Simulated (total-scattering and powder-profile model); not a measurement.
# Pair distribution function of CaSi

CaSi in the orthorhombic space group Cmcm, a = 4.590 Å, b = 10.795 Å and c = 3.910 Å. The reduced pair distribution function G(r) below was computed from this structure for neutrons, with data up to Q = 35 Å⁻¹.

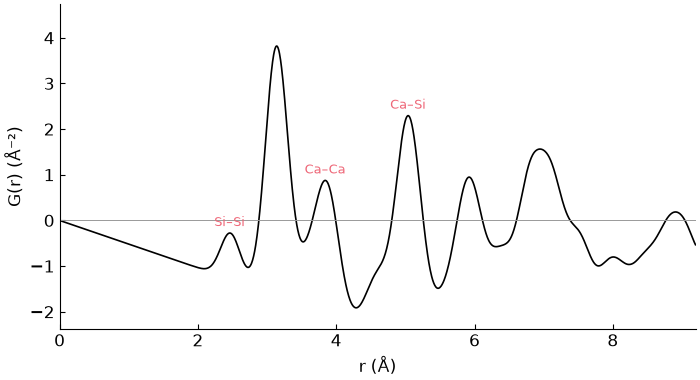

Si–Si pairs make the first peak, at 2.46 Å. In the structure Si has two Si neighbours at 2.47 Å. Next come Ca–Si pairs at 3.11 to 3.23 Å. Below the first distance there are no pairs, so G(r) falls along −4πρ₀r, here with ρ₀ = 0.041 atoms/Å³.

| pair | distance (Å) | neighbours per first atom |
| --- | --- | --- |
| Si–Si | 2.47 | 2 |
| Ca–Si | 3.11 to 3.23 | 7 |
| Ca–Ca | 3.60 | 2 |
| Ca–Ca | 3.84 to 3.91 | 6 |
| Si–Si | 3.91 | 2 |
| Ca–Ca | 4.59 | 2 |
| Si–Si | 4.59 | 2 |
